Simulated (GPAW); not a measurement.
# BeTe: optical spectrum from first principles

Aim: the dielectric function of BeTe, and the optical constants that follow from it. The cell comes from an older database entry, whose edges can differ from later determinations, mostly by under a per cent.

Program: GPAW 26.7.0. Level of theory: DFT, PBE, plane-wave PAW (GPAW data sets), scalar-relativistic, RPA, optical limit. Results are calculated unless marked as measured.

The database entry behind the starting cell differs from later determinations by our own check (an axis about 1.5 % short against later determinations), so it need not match the best structure at ambient conditions.

## Step 1: The structure

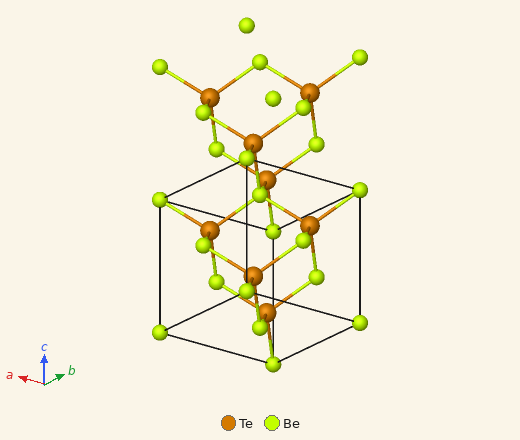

The starting structure, seen from a free direction (tellurium orange, beryllium green). 1×1×2 cells are drawn. This picture shows the conventional cell, with its axes. Bonds to atoms that aren't drawn are left out. Some periodic images of atoms are drawn too.

Coordinates:

```
Te Be
1.0
     0.00000    2.77000    2.77000
     2.77000    0.00000    2.77000
     2.77000    2.77000    0.00000
Te Be
1 1
Direct
  0.75000 0.75000 0.75000
  0.00000 0.00000 0.00000
```

## Step 2: Bands for the response

At the fixed density, many empty bands are solved on the mesh of the response, since the spectrum sums over them.

This step: DFT, PBE, plane-wave PAW (GPAW data sets), scalar-relativistic, bands at fixed density (GPAW 26.7.0).

File nscf.py:

```python
from ase.dft.bandgap import bandgap
from gpaw import GPAW, FermiDirac

calc = GPAW('gs.gpw').fixed_density(kpts={'size': (11, 11, 11), 'gamma': True}, nbands=43, convergence={'bands': 37},
                                    occupations=FermiDirac(0.001), txt='nscf.txt')
print('gap (eV)', bandgap(calc, output=None)[0])
print('direct gap (eV)', bandgap(calc, direct=True, output=None)[0])
print('top band over the Fermi level (eV)', min(calc.get_eigenvalues(kpt=k)[36] for k in range(len(calc.get_ibz_k_points()))) - calc.get_fermi_level())
calc.write('full.gpw', mode='all')
```

The run is started by

```bash
$ OMP_NUM_THREADS=1 python nscf.py
```

Numbers of over 12 decimals in the logs are rounded to 6 here.

What it wrote:

```text
Diagonalizing LCAO Hamiltonian
Converting LCAO to pw mode
convergence criteria:
- Maximum integral of absolute [eigenst]ate change: 4e-08 eV^2 / valence electron
maximum number of iterations: 150

SCF iterations
|iter     |      energy | eigst |  dens |
|iter:   1||             | +4.02 |       |
|iter:   2||             | +2.70 |       |
|iter:   3||             | +1.68 |       |
|iter:   4||             | +0.67 |       |
|iter:   5||             | -0.25 |       |
|iter:   6||             | -1.09 |       |
|iter:   7||             | -1.88 |       |
|iter:   8||             | -2.56 |       |
|iter:   9||             | -3.31 |       |
|iter:  10||             | -3.94 |       |
|iter:  11||             | -4.59 |       |
|iter:  12||             | -5.05 |       |
|iter:  13||             | -5.46 |       |
|iter:  14||             | -5.79 |       |
|iter:  15||             | -6.18 |       |
|iter:  16||             | -6.57 |       |
|iter:  17||             | -6.90 |       |
|iter:  18||             | -7.25 |       |
|iter:  19||             | -7.59c|       |
SCF steps: 19
  __  _  _
 | _ |_)|_||  |
 |__||  | ||/\| - 26.7.0

Versions:
  Python: 3.12.14
  ASE:    3.29.0
  Numpy:  2.5.5
  Scipy:  1.18.1
  Libxc:  7.0.0

Input parameters:
  mode=PW(ecut=500.0),
  convergence={'bands': 37},
  gpts=array([21, 21, 21]),
  kpts=MonkhorstPack(size=(11, 11, 11), gamma=True),
  maxiter=150,
  nbands=43,
  occupations=Occupations(name='fermi-dirac', width=0.001, fixmagmom=False),
  parallel={},
  xc=XC(name='PBE')

--- standard output ---
gap (eV) 1.883276
direct gap (eV) 3.584822
top band over the Fermi level (eV) 38.284895
```

The job ended after 97 s (1 thread of Arm Neoverse V1, shared host; peak memory 0.18 GiB).

Numbers from this step:

```
gap on the k-mesh      : 1.883 eV
direct gap on the mesh : 3.585 eV
```

## Step 3: Dielectric function, RPA

Transitions between filled and empty bands, summed over the zone, give the optical response, so mesh, band count and broadening shape it.

The induced potential is part of this response.

This step: DFT, PBE, plane-wave PAW (GPAW data sets), scalar-relativistic, RPA, optical limit (GPAW 26.7.0).

File df.py:

```python
from gpaw.response.df import DielectricFunction

df = DielectricFunction('full.gpw', frequencies={'type': 'nonlinear', 'domega0': 0.03, 'omega2': 8},
                        ecut=50,
                        eta=0.15,
                        nbands=37,
                        txt='df.txt')
for direction in ['x']:
    df.get_dielectric_function(xc='RPA', direction=direction, filename=f'df_{direction}.csv')
```

The run is started by

```bash
$ OMP_NUM_THREADS=1 python df.py
```

What it wrote:

```text
Using integrator: PointIntegrator
NonLinearFrequencyDescriptor(from 0.000 to 55.235 eV, 478 points)
Nonperiodic BCs:  [False False False]
Using integrator: PointIntegrator
NonLinearFrequencyDescriptor(from 0.000 to 55.235 eV, 478 points)
Nonperiodic BCs:  [False False False]

Calculating chi0 body with:
    Ground state adapter containing:
    Number of spins: 1
    Number of kpoints: 1331
    Number of irreducible kpoints: 56
    Number of completely occupied states: 4
    Number of partially occupied states: 4

    Linear response parametrization:
    q_c: [0.0, 0.0, 0.0]
    Number of frequency points: 478
    Planewave cutoff: 50.0
    Number of bands: 37
    Number of planewaves: 27
    Broadening (eta): 0.15

Integrating chi0 body.

Symmetries of q_c:
    Direct symmetries (Uq -> q): 24
    Indirect symmetries (TUq -> q): 24
In total 48 allowed symmetries.

56 groups of equivalent kpoints. 95.792637% reduction.

Integral kind: spectral function

Calculating chi0 optical extensions with:
    Ground state adapter containing:
    Number of spins: 1
    Number of kpoints: 1331
    Number of irreducible kpoints: 56
    Number of completely occupied states: 4
    Number of partially occupied states: 4

    Linear response parametrization:
    Number of frequency points: 478
    Planewave cutoff: 50.0
    Number of bands: 37
    Number of planewaves: 27
    Broadening (eta): 0.15
Integrating chi0 head and wings.

Symmetries of q_c:
    Direct symmetries (Uq -> q): 24
    Indirect symmetries (TUq -> q): 24
In total 48 allowed symmetries.

56 groups of equivalent kpoints. 95.792637% reduction.

Integral kind: spectral function wings
```

Wall time 6.4 s (1 thread); peak memory 0.19 GiB.

Numbers from this step:

```
electronic dielectric constant ε∞, mean over x, y and z (by symmetry where fewer were run) : 7.038
main peak of Im epsilon, first axis                                                        : 5.071 eV
```

Some rows of df_x.csv (energy; Re and Im without local fields; Re and Im with them):

```text
0.000000, 7.918387, -0.000000, 7.038496, -0.000000
0.429336, 7.963609, 0.031962, 7.076115, 0.026580
0.878195, 8.112304, 0.068703, 7.199705, 0.057059
1.347938, 8.396610, 0.115699, 7.435568, 0.095856
1.840057, 8.877855, 0.183737, 7.833541, 0.151618
2.356191, 9.683283, 0.299143, 8.496233, 0.245309
2.898142, 11.130280, 0.551656, 9.677275, 0.447828
3.467895, 14.347028, 1.697570, 12.270170, 1.351071
4.067647, 16.368062, 8.361738, 13.993096, 6.643548
4.699832, 16.804112, 16.697003, 14.643658, 12.362020
5.367152, -0.126924, 17.241653, 1.130970, 14.933023
6.072622, -7.939219, 14.366118, -4.896894, 14.191732
6.819608, -6.361055, 5.408987, -5.647047, 5.562207
7.611886, -2.331098, 5.148307, -1.378257, 4.379598
8.453705, -4.170997, 3.319427, -3.452642, 3.876054
9.349861, -2.190766, 1.885480, -1.831399, 1.896314
10.305790, -1.836464, 1.474676, -1.574879, 1.569775
11.327680, -1.489183, 1.227767, -1.211544, 1.368893
12.422601, -0.921501, 0.749939, -0.801508, 0.792061
13.598673, -0.753457, 0.728182, -0.578822, 0.828888
```

The Im ε, E ∥ x has structure finer than the step of the table below, so its rows give means over 0.5 eV, whole bins alone (the curve runs from 0 to 14.0 eV). Peaks (eV: height): 5.08: 21.4, 5.87: 17.5.

Values under the direct gap are tails of Lorentzian lines. Im ε, E ∥ x against photon energy; means over each step:

| photon energy (eV) | Im ε, E ∥ x |
| --- | --- |
| 0.5 | 0.0313 |
| 1.0 | 0.0666 |
| 1.5 | 0.112 |
| 2.0 | 0.177 |
| 2.5 | 0.288 |
| 3.0 | 0.535 |
| 3.5 | 1.69 |
| 4.0 | 5.94 |
| 4.5 | 10.0 |
| 5.0 | 18.3 |
| 5.5 | 14.3 |
| 6.0 | 15.1 |
| 6.5 | 9.09 |
| 7.0 | 4.69 |
| 7.5 | 4.21 |
| 8.0 | 4.74 |
| 8.5 | 3.52 |
| 9.0 | 2.09 |
| 9.5 | 1.86 |
| 10.0 | 2.00 |
| 10.5 | 1.59 |
| 11.0 | 1.42 |
| 11.5 | 1.22 |
| 12.0 | 0.999 |
| 12.5 | 0.818 |
| 13.0 | 0.795 |
| 13.5 | 0.814 |

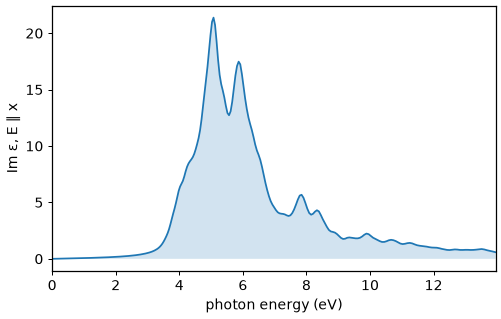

Im ε, E ∥ x, plotted against photon energy.

Table of Re ε, E ∥ x by photon energy:

| photon energy (eV) | Re ε, E ∥ x |
| --- | --- |
| 0 | 7.04 |
| 1 | 7.25 |
| 2 | 8.01 |
| 3 | 10.00 |
| 4 | 14.2 |
| 5 | 10.3 |
| 6 | -4.01 |
| 7 | -4.45 |
| 8 | -3.32 |
| 9 | -2.65 |
| 10 | -1.70 |
| 11 | -1.26 |
| 12 | -0.954 |
| 13 | -0.554 |

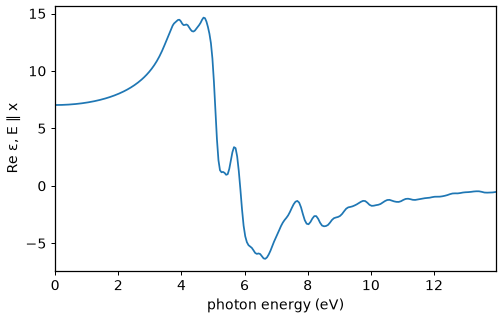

Re ε, E ∥ x, plotted against photon energy.

The Im ε, E ∥ x has structure finer than the step of the table below, so its rows give means over 0.5 eV, whole bins alone (the curve runs from 0 to 14.0 eV). Peaks (eV: height): without local fields 5.03: 26.1, 5.82: 20.5; with local fields 5.08: 21.4, 5.87: 17.5.

Values under the direct gap are tails of Lorentzian lines. Table of Im ε, E ∥ x by photon energy; means over each step:

| photon energy (eV) | without local fields | with local fields |
| --- | --- | --- |
| 0.5 | 0.0376 | 0.0313 |
| 1.0 | 0.0803 | 0.0666 |
| 1.5 | 0.135 | 0.112 |
| 2.0 | 0.215 | 0.177 |
| 2.5 | 0.352 | 0.288 |
| 3.0 | 0.662 | 0.535 |
| 3.5 | 2.13 | 1.69 |
| 4.0 | 7.51 | 5.94 |
| 4.5 | 13.1 | 10.0 |
| 5.0 | 22.8 | 18.3 |
| 5.5 | 17.1 | 14.3 |
| 6.0 | 16.3 | 15.1 |
| 6.5 | 8.79 | 9.09 |
| 7.0 | 4.79 | 4.69 |
| 7.5 | 4.82 | 4.21 |
| 8.0 | 4.64 | 4.74 |
| 8.5 | 3.13 | 3.52 |
| 9.0 | 1.97 | 2.09 |
| 9.5 | 1.88 | 1.86 |
| 10.0 | 1.89 | 2.00 |
| 10.5 | 1.53 | 1.59 |
| 11.0 | 1.33 | 1.42 |
| 11.5 | 1.10 | 1.22 |
| 12.0 | 0.907 | 0.999 |
| 12.5 | 0.780 | 0.818 |
| 13.0 | 0.764 | 0.795 |
| 13.5 | 0.753 | 0.814 |

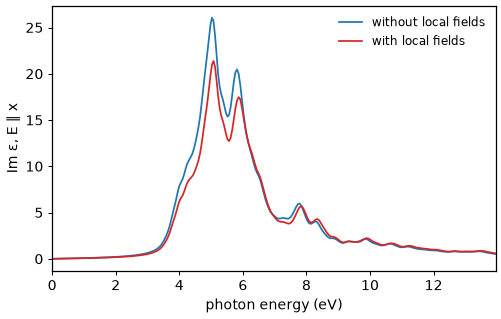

Im ε, E ∥ x against photon energy.

The reflectivity at normal incidence, E ∥ x has structure finer than the step of the table below, so its rows give means over 0.5 eV, whole bins alone (the curve runs from 0 to 14.0 eV). Peaks (eV: height): 5.12: 51.4, 6.76: 61.6, 8.70: 58.3, 10.31: 47.8, 10.95: 46.3.

The reflectivity at normal incidence, E ∥ x by photon energy; means over each step:

| photon energy (eV) | reflectivity at normal incidence, E ∥ x (%) |
| --- | --- |
| 0.5 | 20.6 |
| 1.0 | 21.0 |
| 1.5 | 21.7 |
| 2.0 | 22.9 |
| 2.5 | 24.5 |
| 3.0 | 27.1 |
| 3.5 | 31.5 |
| 4.0 | 36.2 |
| 4.5 | 39.4 |
| 5.0 | 48.2 |
| 5.5 | 45.9 |
| 6.0 | 54.0 |
| 6.5 | 58.8 |
| 7.0 | 57.4 |
| 7.5 | 42.7 |
| 8.0 | 47.7 |
| 8.5 | 53.9 |
| 9.0 | 55.6 |
| 9.5 | 45.8 |
| 10.0 | 43.9 |
| 10.5 | 43.7 |
| 11.0 | 43.9 |
| 11.5 | 44.7 |
| 12.0 | 44.7 |
| 12.5 | 42.6 |
| 13.0 | 37.1 |
| 13.5 | 35.3 |

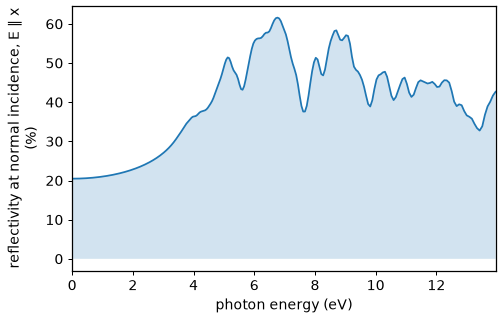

Reflectivity at normal incidence, E ∥ x, plotted against photon energy.

Table of refractive index n and extinction k by photon energy:

| photon energy (eV) | n | k |
| --- | --- | --- |
| 0 | 2.65 | 0 |
| 1 | 2.69 | 0.0123 |
| 2 | 2.83 | 0.0310 |
| 3 | 3.16 | 0.0814 |
| 4 | 3.86 | 0.803 |
| 5 | 4.07 | 2.50 |
| 6 | 2.47 | 3.18 |
| 7 | 0.968 | 2.32 |
| 8 | 1.10 | 2.13 |
| 9 | 0.602 | 1.74 |
| 10 | 0.703 | 1.48 |
| 11 | 0.533 | 1.24 |
| 12 | 0.462 | 1.08 |
| 13 | 0.457 | 0.874 |

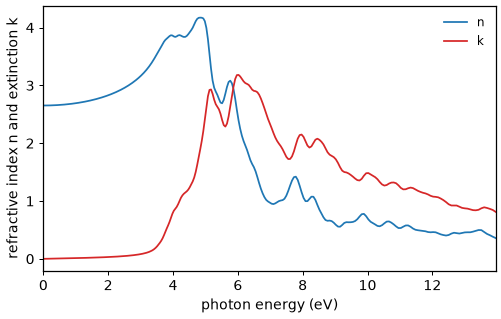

Refractive index n and extinction k against photon energy.

Optical constants at common wavelengths, from n + ik = √ε:

| wavelength (nm) | n | k | R (%) | 1/α |
| --- | --- | --- | --- | --- |
| 1064 | 2.71 | 0.015 | 21.2 | 5.8 µm |
| 800 | 2.75 | 0.021 | 21.8 | 3.0 µm |
| 405 | 3.20 | 0.088 | 27.4 | 366 nm |
| 365 | 3.44 | 0.160 | 30.3 | 182 nm |
| 308 | 3.85 | 0.833 | 36.4 | 29 nm |
| 248 | 4.07 | 2.494 | 49.0 | 7.9 nm |
| 193 | 1.66 | 2.942 | 57.8 | 5.2 nm |

Below the direct gap, k and the depth come from the tails of the Lorentzian lines, not from transitions.

Rows near the edge hang on the gap, which this functional as a rule makes too small, and phonon-assisted absorption is left out.

## Step 4: Results

| Property | Result |
| --- | --- |
| electronic dielectric constant ε∞, mean over x, y and z (by symmetry where fewer were run) (RPA) | 7.04 |
| main peak of Im epsilon, first axis | 5.07 eV |

What this shows: At this level (PBE, RPA) BeTe has ε∞ = 7.04 and n = 2.68 at 1550 nm, and Im ε peaks at 5.1 eV. On the mesh the gap is 1.88 eV and the least direct gap 3.58 eV, so on this mesh the band edges lie at different points. Local fields change the static value along x from 7.92 to 7.04 (-11 %). Distinct maxima of Im ε, read by a parabola through the highest points, lie at 5.07 eV (21), 5.87 eV (17) and 7.83 eV (5.7). Excitons and phonon-assisted transitions are missing; PBE gaps are as a rule too small, which pulls the onset down and ε∞ up. Spin-orbit coupling is left out although heavy atoms are present. The sum runs over mesh points, so small or evenly spaced maxima can still be ripples of the mesh.

[Machine, clock and banner lines and Python warnings are left out of the logs.]

[Logs are printed without paths, hosts, clocks, repeated set-up lines and the standing remarks that a program may print on its own settings, such as how far it seeks lower states.]

[Hosts, paths, dates, database ids (printed as entryN), source tags and the programs' standing remarks are cut or masked in the printed files.]
